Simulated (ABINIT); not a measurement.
## Positron calculation of LaAl₃Au (part 1 of 2)

The run: positron calculation of LaAl₃Au (I4mm, 5 atoms in the cell). Method and program: Kohn-Sham DFT of a periodic cell, LDA, JTH PAW LDA v2.0, no spin polarisation (ABINIT 10.8.3).

The structure derives from a Materials Project entry.

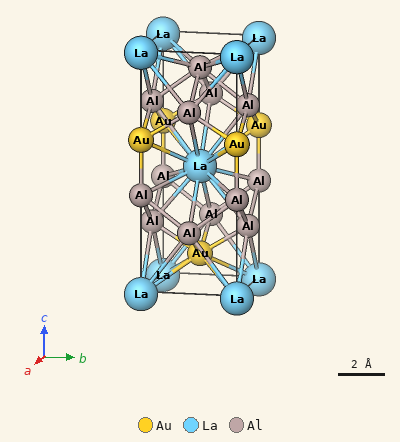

Fig. 1: The structure as given in the input (ball-and-stick view of the cell 2 times as large as that of the calculation, set on its symmetry axes, seen slightly off an axis). An atom can appear more than once, as a periodic image.

**The input**
```
# Datasets
ndtset 2

# Pseudopotentials
pp_dirpath "./"
pseudos "Au.LDA_PW-JTH.xml, La.LDA_PW-JTH.xml, Al.LDA_PW-JTH.xml"

# Structure
acell 3*1.0 Angstrom
rprim
    -2.1814526500     2.1814526500     5.4609697600
     2.1814526500    -2.1814526500     5.4609697600
     2.1814526500     2.1814526500    -5.4609697600
ntypat 3
znucl 79 57 13
natom 5
typat 1 2 3 3 3
xred
   0.6280220700   0.6280220700            0.0
   0.9890819000   0.9890819000            0.0
   0.7502726200   0.2502726200            1/2
   0.2502726200   0.7502726200            1/2
   0.3983497900   0.3983497900            0.0

# Plane-wave basis
ecut 15.0
pawecutdg 30.0

# Exchange and correlation
ixc 7

# SCF cycle
nstep 80

# Output
iomode 3
prteig 0
prtebands 0
prtwf 0

# Dataset 1: electrons
kptopt1 1
ngkpt1 6 6 6
nshiftk1 1
shiftk1 0.0 0.0 0.0
nband1 23
occopt1 4
tsmear1 0.136 eV
tolvrs1 1.0e-10
prtden1 1

# Dataset 2: positron in the electrons' density
positron2 1
ixcpositron2 31
getden2 1
kptopt2 0
nkpt2 1
kpt2 0.0 0.0 0.0
nband2 1
occopt2 2
occ2 1.0
posocc2 1.0
toldfe2 1.0e-7
nline2 10
nnsclo2 2
optforces2 0
optstress2 0
prtden2 0
```

Run on 1 thread of Arm Neoverse V1, 112 GiB of memory available, shared host.

Launch command:
```bash
abinit run.abi > log 2>&1
```

**Log**
```
.Version 10.8.3 of ABINIT
 DATASET    1 : space group I4 m m (#107); Bravais tI (body-center tetrag.)
================================================================================
 Values of the parameters that define the memory need for DATASET  1.
     intxc =       0    ionmov =       0      iscf =      17    lmnmax =      32
     lnmax =       8     mgfft =      45  mpssoang =       4    mqgrid =    3001
     natom =       5  nloc_mem =       2    nspden =       1   nspinor =       1
    nsppol =       1      nsym =       8    n1xccc =       1    ntypat =       3
    occopt =       4   xclevel =       1
       mpw =        1960          nfft =       91125          nkpt =          30
 PAW method is used; the additional fine FFT grid is defined by:
   mgfftf=        60    nfftf =    216000
================================================================================
================================================================================

 DATASET    2 : space group I4 m m (#107); Bravais tI (body-center tetrag.)
================================================================================
 Values of the parameters that define the memory need for DATASET  2.
     intxc =       0    ionmov =       0      iscf =      17    lmnmax =      32
     lnmax =       8     mgfft =      45  mpssoang =       4    mqgrid =    3001
     natom =       5  nloc_mem =       2    nspden =       1   nspinor =       1
    nsppol =       1      nsym =       8    n1xccc =       1    ntypat =       3
    occopt =       2   xclevel =       1
       mpw =         973          nfft =       91125          nkpt =           1
 PAW method is used; the additional fine FFT grid is defined by:
   mgfftf=        60    nfftf =    216000
================================================================================
================================================================================

--------------------------------------------------------------------------------
------------- Echo of variables that govern the present computation ------------
--------------------------------------------------------------------------------
 -outvars: echo values of preprocessed input variables --------
            acell      1.8897261259E+00  1.8897261259E+00  1.8897261259E+00 Bohr
              amu      1.96966540E+02  1.38905500E+02  2.69815390E+01
             ecut      1.50000000E+01 Hartree
           getden1          0
           getden2          1
              ixc           7
      ixcpositron1          1
      ixcpositron2         31
           jdtset        1    2
           kptopt1          1
           kptopt2          0
         kptrlatt        6    0    0      0    6    0      0    0    6
          kptrlen1     4.94681768E+01
          kptrlen2     3.00000000E+01
            natom           5
            nband1         23
            nband2          1
           ndtset           2
            ngfft          45      45      45
          ngfftdg          60      60      60
             nkpt1         30
             nkpt2          1
            nline1          4
            nline2         10
           nnsclo1          0
           nnsclo2          2
            nstep          80
             nsym           8
           ntypat           3
           occopt1          4
           occopt2          2
        optforces1          2
        optforces2          0
        optstress1          1
        optstress2          0
        pawecutdg      3.00000000E+01 Hartree
         positron1          0
         positron2          1
           prtden1          1
           prtden2          0
        prtebands           0
           prteig           0
            prtwf           0
            rprim     -2.1814526500E+00  2.1814526500E+00  5.4609697600E+00
                       2.1814526500E+00 -2.1814526500E+00  5.4609697600E+00
                       2.1814526500E+00  2.1814526500E+00 -5.4609697600E+00
           shiftk1     0.00000000E+00  0.00000000E+00  0.00000000E+00
           shiftk2     5.00000000E-01  5.00000000E-01  5.00000000E-01
          spgroup         107
           toldfe1     0.00000000E+00 Hartree
           toldfe2     1.00000000E-07 Hartree
           tolvrs1     1.00000000E-10
           tolvrs2     0.00000000E+00
           tsmear1     4.99790782E-03 Hartree
           tsmear2     1.00000000E-02 Hartree
            typat      1  2  3  3  3
           useylm           1
           xangst      6.4406786582E-17 -1.5914413513E-16  6.8592190658E+00
                       2.7588524995E-17 -1.7679187496E-16  1.0802692692E+01
                       0.0000000000E+00  2.1814526500E+00  2.7334624192E+00
                       2.1814526500E+00  0.0000000000E+00  2.7334624192E+00
                       1.3107037906E-16 -1.9116158397E-16  4.3507523142E+00
            xcart      1.2171118729E-16 -3.0073882993E-16  1.2962045472E+01
                       5.2134756458E-17 -3.3408822497E-16  2.0414130610E+01
                       0.0000000000E+00  4.1223480651E+00  5.1654953477E+00
                       4.1223480651E+00  0.0000000000E+00  5.1654953477E+00
                       2.4768711964E-16 -3.6124303950E-16  8.2217303155E+00
             xred      6.2802207000E-01  6.2802207000E-01 -2.1714280286E-17
                       9.8908190000E-01  9.8908190000E-01 -3.4198163772E-17
                       7.5027262000E-01  2.5027262000E-01  5.0000000000E-01
                       2.5027262000E-01  7.5027262000E-01  5.0000000000E-01
                       3.9834979000E-01  3.9834979000E-01 -1.3773208626E-17
            znucl       79.00000   57.00000   13.00000

================================================================================

 chkinp: Checking input parameters for consistency, jdtset=   1.

 chkinp: Checking input parameters for consistency, jdtset=   2.

================================================================================
== DATASET  1 ==================================================================

--- !DatasetInfo
iteration_state: {dtset: 1, }
dimensions: {natom: 5, nkpt: 30, mband: 23, nsppol: 1, nspinor: 1, nspden: 1, mpw: 1960, }
cutoff_energies: {ecut:  15.0, pawecutdg:  30.0, }
electrons: {nelect:   3.10000000E+01, charge:   0.00000000E+00, occopt:   4.00000000E+00, tsmear:   4.99790782E-03, }
meta: {optdriver: 0, ionmov: 0, optcell: 0, iscf: 17, paral_kgb: 0, }
...

 Exchange-correlation functional for the present dataset will be:
  LDA: Perdew-Wang 92 LSD fit to Ceperley-Alder data - ixc=7
  J.P.Perdew and Y.Wang, PRB 45, 13244 (1992)

 Real(R)+Recip(G) space primitive vectors, cartesian coordinates (Bohr,Bohr^-1):
 R(1)= -4.1223481  4.1223481 10.3197372  G(1)=  0.0000000  0.1212901  0.0484508
 R(2)=  4.1223481 -4.1223481 10.3197372  G(2)=  0.1212901  0.0000000  0.0484508
 R(3)=  4.1223481  4.1223481-10.3197372  G(3)=  0.1212901  0.1212901  0.0000000
 Unit cell volume ucvol=  7.0148429E+02 bohr^3
 Angles (23,13,12)=  1.39294287E+02  1.39294287E+02  5.89264068E+01 degrees

 Coarse grid specifications (used for wave-functions):

 getcut: wavevector=  0.0000  0.0000  0.0000  ngfft=  45  45  45
         ecut(hartree)=     15.000   => boxcut(ratio)=   2.13050

 Fine grid specifications (used for densities):

 getcut: wavevector=  0.0000  0.0000  0.0000  ngfft=  60  60  60
         ecut(hartree)=     30.000   => boxcut(ratio)=   2.05352

--- Pseudopotential description ------------------------------------------------
- pspini: atom type   1  psp file is ./Au.LDA_PW-JTH.xml
 Pseudopotential format is: paw10
 basis_size (lnmax)=  6 (lmn_size= 18), orbitals=   0   0   1   1   2   2
 Spheres core radius: rc_sph= 2.50869560
 Shapefunction is SIN type: shapef(r)=[sin(pi*r/rshp)/(pi*r/rshp)]**2
 Radius for shape functions =  2.26305713
 Compensation charge density is not taken into account in XC energy/potential

- pspini: atom type   2  psp file is ./La.LDA_PW-JTH.xml
 Pseudopotential format is: paw10
 basis_size (lnmax)=  8 (lmn_size= 32), orbitals=   0   0   1   1   2   2   3   3
 Spheres core radius: rc_sph= 2.51647158
 Shapefunction is SIN type: shapef(r)=[sin(pi*r/rshp)/(pi*r/rshp)]**2
 Radius for shape functions =  1.95079210
 Compensation charge density is not taken into account in XC energy/potential

- pspini: atom type   3  psp file is ./Al.LDA_PW-JTH.xml
 Pseudopotential format is: paw10
 basis_size (lnmax)=  4 (lmn_size=  8), orbitals=   0   0   1   1
 Spheres core radius: rc_sph= 1.90363307
 Shapefunction is SIN type: shapef(r)=[sin(pi*r/rshp)/(pi*r/rshp)]**2
 Radius for shape functions =  1.60786206
 Compensation charge density is not taken into account in XC energy/potential

   2.60693629E+03                                ecore*ucvol(ha*bohr**3)
--------------------------------------------------------------------------------

================================================================================

--- !BeginCycle
iteration_state: {dtset: 1, }
solver: {iscf: 17, nstep: 80, nline: 4, wfoptalg: 10, }
tolerances: {tolvrs: 1.00E-10, }
...

     iter   Etot(hartree)      deltaE(h)  residm     nres2
 ETOT  1  -72.954689811793    -7.295E+01 1.845E-01 3.659E+01
 ETOT  2  -73.165382613948    -2.107E-01 4.733E-02 1.984E+01
 ETOT  3  -73.028562959587     1.368E-01 7.502E-03 5.711E+00
 ETOT  4  -73.012355091290     1.621E-02 1.376E-02 4.750E-01
 ETOT  5  -73.033315573839    -2.096E-02 2.230E-03 3.271E+00
 ETOT  6  -73.031709384730     1.606E-03 5.681E-04 2.308E+00
 ETOT  7  -73.030729211407     9.802E-04 5.074E-04 1.820E+00
 ETOT  8  -73.030319170628     4.100E-04 6.057E-04 1.545E+00
 ETOT  9  -73.025521174292     4.798E-03 5.337E-04 3.676E-02
 ETOT 10  -73.027320076062    -1.799E-03 4.579E-04 2.359E-01
 ETOT 11  -73.027304911302     1.516E-05 2.136E-04 1.641E-01
 ETOT 12  -73.027206734708     9.818E-05 3.011E-04 1.051E-01
 ETOT 13  -73.026944298252     2.624E-04 1.865E-04 5.149E-03
 ETOT 14  -73.027022079857    -7.778E-05 3.008E-04 1.929E-04
 ETOT 15  -73.027028194232    -6.114E-06 1.332E-04 6.762E-05
 ETOT 16  -73.027029010444    -8.162E-07 1.857E-04 6.497E-06
 ETOT 17  -73.027029196991    -1.865E-07 4.567E-05 2.544E-06
 ETOT 18  -73.027029219166    -2.217E-08 1.186E-04 3.442E-06
 ETOT 19  -73.027029233314    -1.415E-08 2.083E-05 6.040E-06
 ETOT 20  -73.027029218244     1.507E-08 4.399E-05 1.542E-06
 ETOT 21  -73.027029218162     8.238E-11 9.674E-06 1.034E-06
 ETOT 22  -73.027029215369     2.793E-09 2.081E-05 2.586E-08
 ETOT 23  -73.027029216833    -1.464E-09 6.760E-06 1.485E-07
 ETOT 24  -73.027029216565     2.673E-10 1.723E-05 3.515E-08
 ETOT 25  -73.027029216552     1.380E-11 5.677E-06 2.196E-09
 ETOT 26  -73.027029216595    -4.289E-11 1.398E-05 1.593E-09
 ETOT 27  -73.027029216597    -2.970E-12 4.710E-06 8.725E-10
 ETOT 28  -73.027029216596     1.435E-12 1.117E-05 1.029E-11

 At SCF step   28       nres2   =  1.03E-11 < tolvrs=  1.00E-10 =>converged.

 Cartesian components of stress tensor (hartree/bohr^3)
  sigma(1 1)=  1.20879135E-04  sigma(3 2)=  0.00000000E+00
  sigma(2 2)=  1.20879135E-04  sigma(3 1)=  0.00000000E+00
  sigma(3 3)=  1.46604340E-04  sigma(2 1)=  0.00000000E+00

--- !ResultsGS
iteration_state: {dtset: 1, }
comment   : Summary of ground state results
lattice_vectors:
- [ -4.1223481,   4.1223481,  10.3197372, ]
- [  4.1223481,  -4.1223481,  10.3197372, ]
- [  4.1223481,   4.1223481, -10.3197372, ]
lattice_lengths: [  11.85262,   11.85262,   11.85262, ]
lattice_angles: [139.294, 139.294,  58.926, ] # degrees, (23, 13, 12)
lattice_volume:   7.0148429E+02
convergence: {deltae:  1.435E-12, res2:  1.029E-11, residm:  1.117E-05, diffor: null, }
etotal    :  -7.30270292E+01
entropy   :   0.00000000E+00
fermie    :   2.46437720E-01
cartesian_stress_tensor: # hartree/bohr^3
- [  1.20879135E-04,   0.00000000E+00,   0.00000000E+00, ]
- [  0.00000000E+00,   1.20879135E-04,   0.00000000E+00, ]
- [  0.00000000E+00,   0.00000000E+00,   1.46604340E-04, ]
pressure_GPa:  -3.8087E+00
xred      :
- [  6.2802E-01,   6.2802E-01,  -2.1714E-17, Au]
- [  9.8908E-01,   9.8908E-01,  -3.4198E-17, La]
- [  7.5027E-01,   2.5027E-01,   5.0000E-01, Al]
- [  2.5027E-01,   7.5027E-01,   5.0000E-01, Al]
- [  3.9835E-01,   3.9835E-01,  -1.3773E-17, Al]
cartesian_forces: # hartree/bohr
- [  4.10659492E-19,   1.50450970E-19,   1.01208470E-03, ]
- [  1.76690918E-19,   1.33322831E-19,   6.41501646E-04, ]
- [  2.31823923E-19,   1.88455836E-19,  -2.49402446E-03, ]
- [  2.31823923E-19,  -2.45225033E-19,  -2.49402446E-03, ]
- [ -1.05099826E-18,  -2.27004605E-19,   3.33446257E-03, ]
force_length_stats: {min:   6.41501646E-04, max:   3.33446257E-03, mean:   1.99521957E-03, }
...

 Integrated electronic density in atomic spheres:
 ------------------------------------------------
 Atom  Sphere_radius  Integrated_density
    1        2.50870          9.67507061
    2        2.51647          7.90190017
    3        1.90363          0.75779274
    4        1.90363          0.75779274
    5        1.90363          0.79805646

================================================================================

 ----iterations are completed or convergence reached----

 Mean square residual over all n,k,spin=   33.765E-09; max=  11.172E-06
 reduced coordinates (array xred) for    5 atoms
       0.628022070000      0.628022070000     -0.000000000000
       0.989081900000      0.989081900000     -0.000000000000
       0.750272620000      0.250272620000      0.500000000000
       0.250272620000      0.750272620000      0.500000000000
       0.398349790000      0.398349790000     -0.000000000000
 rms dE/dt=  2.3073E-02; max dE/dt=  3.4457E-02; dE/dt below (all hartree)
    1      -0.010490322085     -0.010490322085      0.010490322085
    2      -0.006666002385     -0.006666002385      0.006666002385
    3       0.025691803083      0.025691803083     -0.025691803083
    4       0.025691803083      0.025691803083     -0.025691803083
    5      -0.034456651524     -0.034456651524      0.034456651524
```

Timing: the ABINIT run behind this (5 atoms in its input) took 3.3 min of wall time on one thread of Arm Neoverse V1. The machine was shared with other jobs, which can slow a run.
